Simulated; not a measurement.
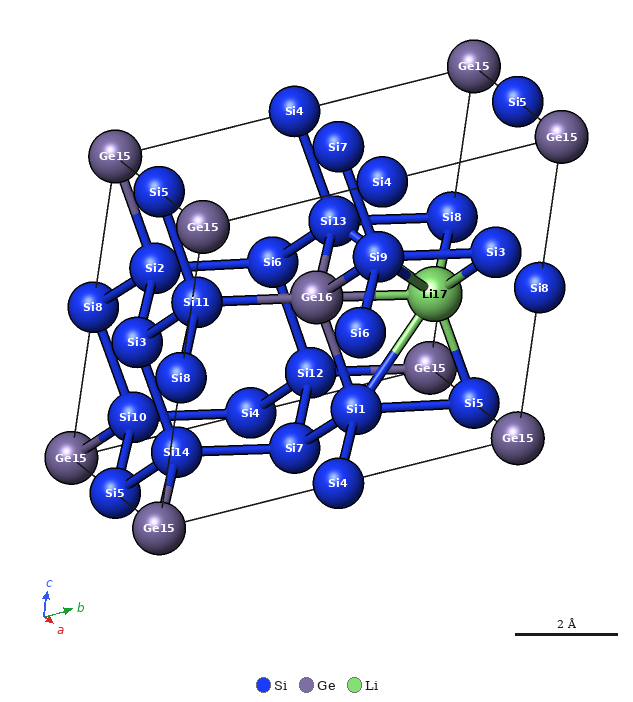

**Figure 1.** The input geometry (ball-and-stick view of the cell of the calculation, seen slightly off an axis; atoms are numbered from 1 in the order of the input). An atom can appear more than once, as a periodic image.

Geometry relaxation, with input and output: LiGe$_{2}$Si$_{14}$ (charge +1) (part 1 of 2)

The run: geometry relaxation of LiGe$_{2}$Si$_{14}$ (defect cell, 17 atoms in the cell, total charge +1). Method and program: DFT PBE, scalar-relativistic, plane waves, PAW, no spin polarisation.

The structure derives from a Materials Project entry. It belongs to a series of runs on one base structure; here: Li interstitial, charge +1, atoms relaxed. Figures and captions count atoms from 1; the log counts them from 0 in places.

Log:
```
Engine: dft, x86_64-unknown-linux-gnu
Pseudopotentials: kind: paw
Pseudopotential: Si, paw, valence charge 4, recommended cutoff 420 eV (normal), Si.paw
Pseudopotential: Ge, paw, valence charge 14, recommended cutoff 420 eV (normal), Ge.paw
Pseudopotential: Li, paw, valence charge 3, recommended cutoff 420 eV (normal), Li.paw
Functional definition: PBE
  parameter kappa = 0.804
  parameter beta = 0.06672455060314922
  exchange = pbe_x(kappa = kappa, mu = beta*pi^2/3)
  correlation = pbe_c(beta = beta)
Crystal: 17 atoms, lattice volume = 332.878 Å³
Basis set: ecut = 420 eV, 6423 PW (Γ), exchange–correlation on 108×108×108 points (8 copies of the dense FFT grid, shifted against one another)
Bands: 60, of which v1, the nominal top of the filled ones, is band 43 counted from 1 (42 counted from 0)
Symmetry: 1 space group operations
Space group: P1 (ITA 1), of the structure as read, at distance tolerance 6.9e-5 Å
k-points: 14 of 27 (time reversal used)
Non-local potential: Si, projectors of the file, l = 0: 2, l = 1: 2, l = 2: 2
Non-local potential: Ge, projectors of the file, l = 0: 2, l = 1: 2, l = 2: 3, l = 3: 1
Non-local potential: Li, projectors of the file, l = 0: 3, l = 1: 2, l = 2: 1
PAW form: soft (Blöchl's): semilocal exchange-correlation on the pseudo side does not see the compensation charge
PAW one-centre angular grid: Si, 110 points (default); XC on 64 Gauss nodes
PAW one-centre angular grid: Ge, 590 points (default); XC on 64 Gauss nodes
PAW one-centre angular grid: Li, 110 points (default); XC on 64 Gauss nodes
Initial density: superposition of atomic densities (neutral atoms scaled as one to the charged cell's electrons: chi_scale 0, normalization atom), corrected by the library's trained network
Initial wavefunctions: pseudopotential atomic-orbital guess
Functional: x = pbe(κ = 0.804, μ = 0.2195149727645171), c = pbe(β = 0.06672455060314922)
SCF iter   1: F=—  HF=-17703.118315 eV  |F-HF|=—  |Δ(HF+E_count)|=         —  Δρ=1.86e-2  dr2=1.85e0  ethr=1.77e-3  ⟨swp⟩=6.9  Hψ=3862  notcnv=0  defer=14
preconditioner: auto → Resta (q_TF=auto, 2.177 Å⁻¹)  ε∞=5.2  [insulator: Δε(μ)=0.451 eV  Ē_g=7.918 eV  σ=0.020 eV  W_gap=1.00  n_scr=58 (ndim 8)  ℏωp=16.3 eV  f_vac=0.000  D(μ)=0.00/eV (n_scr^D=0)  ε∞_Penn≈5.2]
SCF iter   2: F=—  HF=-17702.540346 eV  |F-HF|=—  |Δ(HF+E_count)|=   5.78e-1  Δρ=6.06e-3  dr2=2.07e-1  ethr=1.77e-3  ⟨swp⟩=3.0  Hψ=1685  notcnv=0  defer=148
SCF iter   3: F=—  HF=-17702.447764 eV  |F-HF|=—  |Δ(HF+E_count)|=   9.26e-2  Δρ=2.89e-3  dr2=2.58e-2  ethr=2.41e-4  ⟨swp⟩=3.0  Hψ=1394  notcnv=0  defer=148
SCF iter   4: F=—  HF=-17702.440718 eV  |F-HF|=—  |Δ(HF+E_count)|=   7.05e-3  Δρ=6.30e-4  dr2=1.55e-3  ethr=3.00e-5  ⟨swp⟩=2.9  Hψ=1396  notcnv=0  defer=148
SCF iter   5: F=—  HF=-17702.441667 eV  |F-HF|=—  |Δ(HF+E_count)|=   9.50e-4  Δρ=1.10e-4  dr2=6.66e-5  ethr=1.80e-6  ⟨swp⟩=2.2  Hψ=1365  notcnv=0  defer=148
SCF iter   6: F=-17702.441718 eV  HF=-17702.441716 eV  |F-HF|=2.58e-6  |Δ(HF+E_count)|=   4.86e-5  Δρ=3.34e-5  dr2=5.60e-6  ethr=1.16e-8  ⟨swp⟩=18.1  Hψ=8760  notcnv=0
SCF 1 converged in 6 iterations: F = -17702.441718 eV  dr2 = 5.60e-6
  greatest PAW one-centre occupation: 1.000 electrons in one spin orbital (limit 2), on the Li atom at site 16 (counted from 0), in its partial waves of l = 0
relax step   1: F+E_penalty+E_count = -17702.44171850 eV  Δ(F+E_penalty+E_count) = +0.000e0 eV  max|allowed force component| = 5.934e-1 eV/Å  Δτ_max = 0.0000 Å  (6 SCF iters, dr2 threshold 1.00e-5 eV, accepted)
Initial density: handed on by an earlier stage of this run
Initial wavefunctions: those handed on with the density
iter 1 solved again at ethr=6.12e-5 eV; its pass at ethr=3.10e-3 eV (dr2=5.26e-2 eV) is discarded
SCF iter   1: F=—  HF=-17702.572504 eV  |F-HF|=—  |Δ(HF+E_count)|=         —  Δρ=3.86e-3  dr2=5.71e-2  ethr=6.12e-5  ⟨swp⟩=2.6  Hψ=2478  notcnv=0  defer=145
preconditioner: auto → Resta (q_TF=auto, 2.177 Å⁻¹)  ε∞=5.3  [insulator: Δε(μ)=0.363 eV  Ē_g=7.897 eV  σ=0.020 eV  W_gap=1.00  n_scr=58 (ndim 8)  ℏωp=16.3 eV  f_vac=0.000  D(μ)=0.00/eV (n_scr^D=0)  ε∞_Penn≈5.3]
SCF iter   2: F=—  HF=-17702.561276 eV  |F-HF|=—  |Δ(HF+E_count)|=   1.12e-2  Δρ=1.72e-3  dr2=6.52e-3  ethr=6.12e-5  ⟨swp⟩=3.0  Hψ=1116  notcnv=0  defer=145
SCF iter   3: F=—  HF=-17702.560459 eV  |F-HF|=—  |Δ(HF+E_count)|=   8.17e-4  Δρ=3.74e-4  dr2=2.50e-4  ethr=7.58e-6  ⟨swp⟩=2.0  Hψ=1387  notcnv=0  defer=145
SCF iter   4: F=-17702.560523 eV  HF=-17702.560547 eV  |F-HF|=2.38e-5  |Δ(HF+E_count)|=   8.81e-5  Δρ=7.61e-5  dr2=1.69e-5  ethr=2.56e-8  ⟨swp⟩=17.4  Hψ=7854  notcnv=0
SCF 2 converged in 4 iterations: F = -17702.560523 eV  dr2 = 1.69e-5
relax step   2: F+E_penalty+E_count = -17702.56052333 eV  Δ(F+E_penalty+E_count) = -1.188e-1 eV  max|allowed force component| = 8.261e-2 eV/Å  Δτ_max = 0.0511 Å  (4 SCF iters, dr2 threshold 2.20e-5 eV, accepted)
SCF iter   1: F=—  HF=-17702.564268 eV  |F-HF|=—  |Δ(HF+E_count)|=         —  Δρ=6.03e-4  dr2=2.38e-3  ethr=2.60e-5  ⟨swp⟩=3.0  Hψ=1560  notcnv=0  defer=145
preconditioner: auto → Resta (q_TF=auto, 2.177 Å⁻¹)  ε∞=5.3  [insulator: Δε(μ)=0.367 eV  Ē_g=7.890 eV  σ=0.020 eV  W_gap=1.00  n_scr=58 (ndim 8)  ℏωp=16.3 eV  f_vac=0.000  D(μ)=0.00/eV (n_scr^D=0)  ε∞_Penn≈5.3]
SCF iter   2: F=—  HF=-17702.563818 eV  |F-HF|=—  |Δ(HF+E_count)|=   4.50e-4  Δρ=2.72e-4  dr2=3.22e-4  ethr=2.77e-6  ⟨swp⟩=1.7  Hψ=1224  notcnv=0  defer=145
SCF iter   3: F=—  HF=-17702.563780 eV  |F-HF|=—  |Δ(HF+E_count)|=   3.86e-5  Δρ=6.05e-5  dr2=1.43e-5  ethr=3.74e-7  ⟨swp⟩=2.0  Hψ=988  notcnv=0  defer=145
SCF iter   4: F=—  HF=-17702.563781 eV  |F-HF|=—  |Δ(HF+E_count)|=   1.55e-6  Δρ=2.06e-5  dr2=1.46e-6  ethr=1.67e-8  ⟨swp⟩=2.0  Hψ=1255  notcnv=0  defer=145
SCF iter   5: F=-17702.563780 eV  HF=-17702.563780 eV  |F-HF|=5.03e-8  |Δ(HF+E_count)|=   9.86e-7  Δρ=6.84e-6  dr2=1.74e-7  ethr=4.96e-10  ⟨swp⟩=14.4  Hψ=7016  notcnv=0
SCF 3 converged in 5 iterations: F = -17702.563780 eV  dr2 = 1.74e-7
  Residual-converged pass: ⟨swp⟩=1.0  Hψ=896  notcnv=0  max |occ|·‖R‖ = 7.0e-9 eV (tolerance 1.0e-8 eV)  dr2=1.74e-7  dr2_onsite=3.05e-8  max |Δocc| = 1.8e-50
relax step   3: F+E_penalty+E_count = -17702.56378017 eV  Δ(F+E_penalty+E_count) = -3.257e-3 eV  max|allowed force component| = 2.659e-2 eV/Å  Δτ_max = 0.0144 Å  (5 SCF iters, dr2 threshold 4.26e-7 eV, accepted)
SCF iter   1: F=—  HF=-17702.564118 eV  |F-HF|=—  |Δ(HF+E_count)|=         —  Δρ=3.50e-4  dr2=4.11e-4  ethr=1.53e-5  ⟨swp⟩=2.6  Hψ=1441  notcnv=0  defer=145
preconditioner: auto → Resta (q_TF=auto, 2.177 Å⁻¹)  ε∞=5.3  [insulator: Δε(μ)=0.369 eV  Ē_g=7.889 eV  σ=0.020 eV  W_gap=1.00  n_scr=58 (ndim 8)  ℏωp=16.3 eV  f_vac=0.000  D(μ)=0.00/eV (n_scr^D=0)  ε∞_Penn≈5.3]
SCF iter   2: F=—  HF=-17702.564075 eV  |F-HF|=—  |Δ(HF+E_count)|=   4.31e-5  Δρ=1.89e-4  dr2=1.20e-4  ethr=4.78e-7  ⟨swp⟩=1.0  Hψ=966  notcnv=0  defer=145
SCF iter   3: F=—  HF=-17702.564052 eV  |F-HF|=—  |Δ(HF+E_count)|=   2.24e-5  Δρ=2.09e-5  dr2=1.64e-6  ethr=1.40e-7  ⟨swp⟩=2.0  Hψ=1296  notcnv=0  defer=145
SCF iter   4: F=—  HF=-17702.564068 eV  |F-HF|=—  |Δ(HF+E_count)|=   1.55e-5  Δρ=7.15e-6  dr2=1.94e-7  ethr=1.91e-9  ⟨swp⟩=2.0  Hψ=1296  notcnv=0  defer=145
SCF iter   5: F=-17702.564068 eV  HF=-17702.564068 eV  |F-HF|=3.57e-8  |Δ(HF+E_count)|=   7.73e-8  Δρ=2.91e-6  dr2=3.61e-8  ethr=1.16e-10  ⟨swp⟩=13.4  Hψ=6096  notcnv=0
SCF 4 converged in 5 iterations: F = -17702.564068 eV  dr2 = 3.61e-8
relax step   4: F+E_penalty+E_count = -17702.56406765 eV  Δ(F+E_penalty+E_count) = -2.875e-4 eV  max|allowed force component| = 2.146e-3 eV/Å  Δτ_max = 0.0129 Å  (5 SCF iters, accepted)
```

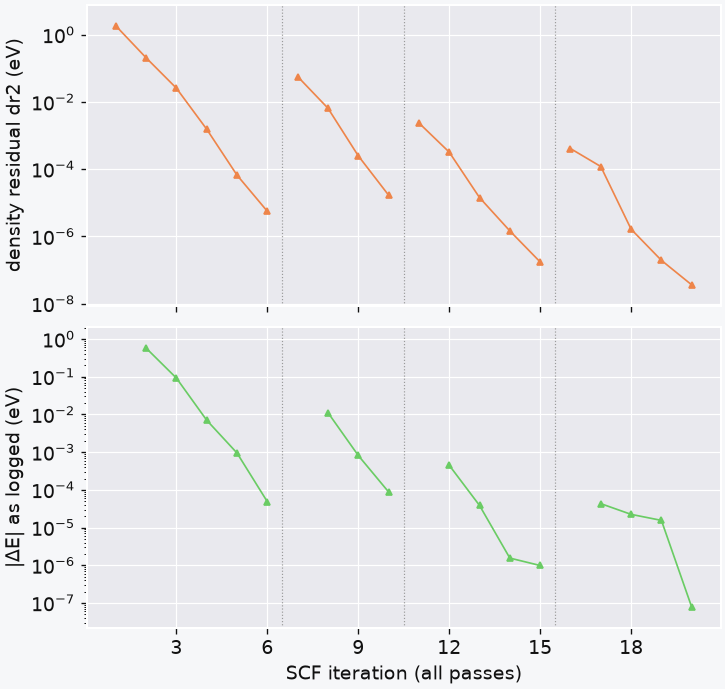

**Figure 2.** Convergence of the self-consistent field: density residual dr2 and size of the energy change against the SCF iteration. The dotted lines part the SCF passes of the relaxation: geometry steps, rejected trials and re-solves on a re-selected basis. The passes take 6, 4, 5 and 5 iterations.

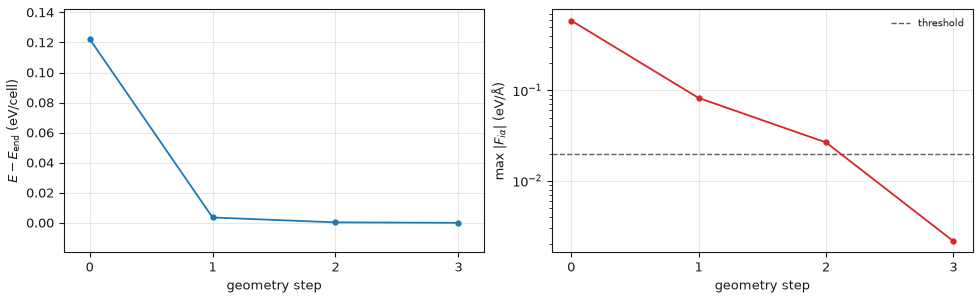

**Figure 3.** Progress of the relaxation, step by step (the first geometry is step 0 here and step 1 in the log).

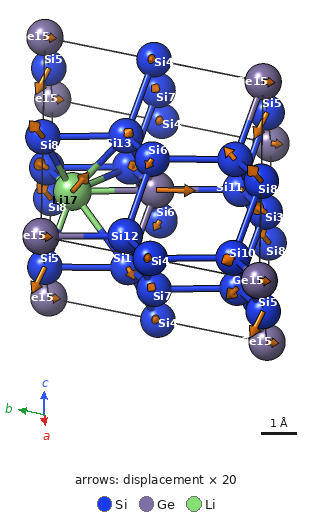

**Figure 4.** The starting structure with the displacements as orange arrows, magnified 20 times (ball-and-stick view of the cell of the calculation, seen at an oblique angle). Ge16 moves most: 0.058 Å. Largest moves by element: Ge 0.058 Å, Si 0.044 Å, Li 0.044 Å. The cell doesn't change. Among the contacts that change: Si5–Li17 2.347 → 2.430 Å, Si10–Li17 2.704 → 2.772 Å, Si11–Ge16 2.409 → 2.359 Å, Si8–Li17 2.381 → 2.430 Å. The energy falls by 0.122 eV per cell of the calculation in 3 geometry steps. Largest force component: 0.59 eV/Å at the start, 0.0021 eV/Å at the end. (Atoms are counted from 1 in the order of the input.)

```
SCF converged after 5 iterations
Free energy (F): -17702.564068 eV
Harris-Foulkes:  -17702.564068 eV  (|F-HF|=3.57e-8)
Internal energy: -17702.564068 eV  (E = F + TS)
E sigma→0 (E₀):  -17702.564068 eV
Fermi energy:    6.692719 eV
--- Per-component energies (eV) ---
  E_band       = -340.060220
  E_kinetic    = 799.343296
  E_local      = -6552.041591  (includes V_loc(G=0)·N_el)
  E_nonlocal   = 1163.920529
  E_hartree    = 2855.097979
  E_xc         = -925.581577
  E_vxc        = -786.108405  (∫ρ·V_xc dr)
  E_paw        = -11240.378615  (= ΣΔE_a)
  E_vpaw       = -675.360948  (= ΣTr[D̂ρ^β])
  E_aug_tail   = 0.000692  (compensation charges beyond the density's cutoff)
  E_ewald      = -3802.924780
  E_smearing   = -0.000000  (= −TS)
  E_closure    = 0.000000  (closes the sum)
  E_deformation_potential = 13.001002  (in the stress; not in F)
  Σ components = -17702.564068   (vs F -17702.564068, Δ=0.00e0)
--- Forces (eV/Å), atoms counted from 1 ---
  atom   1  Si    -0.00035743    -0.00044991     0.00134956
  atom   2  Si     0.00061952     0.00054992    -0.00154208
  atom   3  Si     0.00058394    -0.00127573     0.00137308
  atom   4  Si     0.00117747     0.00048033    -0.00027451
  atom   5  Si    -0.00142821    -0.00152181    -0.00074570
  atom   6  Si     0.00047219     0.00034491    -0.00110335
  atom   7  Si     0.00055318     0.00111325    -0.00022181
  atom   8  Si    -0.00139090     0.00064165     0.00158160
  atom   9  Si    -0.00108533    -0.00025482     0.00040214
  atom  10  Si     0.00171503     0.00033350    -0.00048024
  atom  11  Si    -0.00041261    -0.00017316     0.00003184
  atom  12  Si    -0.00077552    -0.00073737     0.00080261
  atom  13  Si    -0.00020034    -0.00109556     0.00044146
  atom  14  Si     0.00045698     0.00159980    -0.00052134
  atom  15  Ge     0.00008561     0.00001243     0.00001768
  atom  16  Ge    -0.00082565    -0.00097742     0.00103028
  atom  17  Li     0.00074792     0.00137715    -0.00214611
  max |Σ_I F_I| component: 6.41e-5 eV/Å
--- Band table (eV; the first three rows and the last of 14) ---
  k-point 0: bands = ["-39.8881", "-17.6905", "-17.6741", "-17.6741", "-17.6540", "-17.6540", "-17.4539", "-17.4539", "-17.4484", "-17.4275", "-17.4275", "-5.4123", "-3.5019", "-3.1324", "-3.0757", "-3.0757", "-1.8498", "-1.3662", "-1.3373", "-1.3373", "-1.2058", "-1.2058", "-0.6309", "-0.3512", "-0.3302", "-0.3302", "3.4327", "3.4327", "3.4787", "3.7327", "3.7848", "3.7848", "5.1184", "5.1184", "5.2494", "5.2494", "5.3172", "5.3183", "5.4976", "5.4976", "6.5074", "6.5075", "6.5081", "6.8765", "7.3247", "7.3249", "7.3338", "7.3338", "7.4077", "7.4941", "7.8682", "7.8682", "7.9482", "8.8433", "8.8436", "8.8763", "9.2122", "9.5431", "9.5432", "9.6352"]
  k-point 1: bands = ["-39.8881", "-17.6905", "-17.6741", "-17.6741", "-17.6540", "-17.6540", "-17.4539", "-17.4539", "-17.4484", "-17.4275", "-17.4275", "-5.0708", "-4.1127", "-3.2002", "-2.9737", "-2.9217", "-2.6169", "-2.3595", "-2.3206", "-0.3502", "-0.2661", "-0.1590", "-0.0665", "0.0270", "0.0335", "1.1542", "2.8171", "2.9135", "2.9326", "3.6579", "3.6664", "3.7206", "3.8629", "3.9141", "4.0732", "4.0931", "4.6267", "4.6971", "4.8325", "5.4910", "5.5212", "6.0583", "6.0626", "7.4215", "7.6087", "7.6613", "8.0145", "8.2529", "8.4054", "8.5927", "8.6657", "9.1905", "9.2107", "9.2199", "9.5164", "9.5468", "9.9999", "10.0015", "10.4088", "10.4515"]
```

Run time: the PBE relaxation behind this (17 atoms in its input) took 29 s (wall time) on 4 threads of Intel Xeon Platinum 8259CL (Skylake/Cascade Lake), with a peak memory of 0.94 GiB. Command: `dft run input.yaml --threads 4 --pin off --max-ram 10240MiB --backend cpu --events-out ev --progress --plain --runs-dir out`. The host was shared with other jobs. The program was a development build.
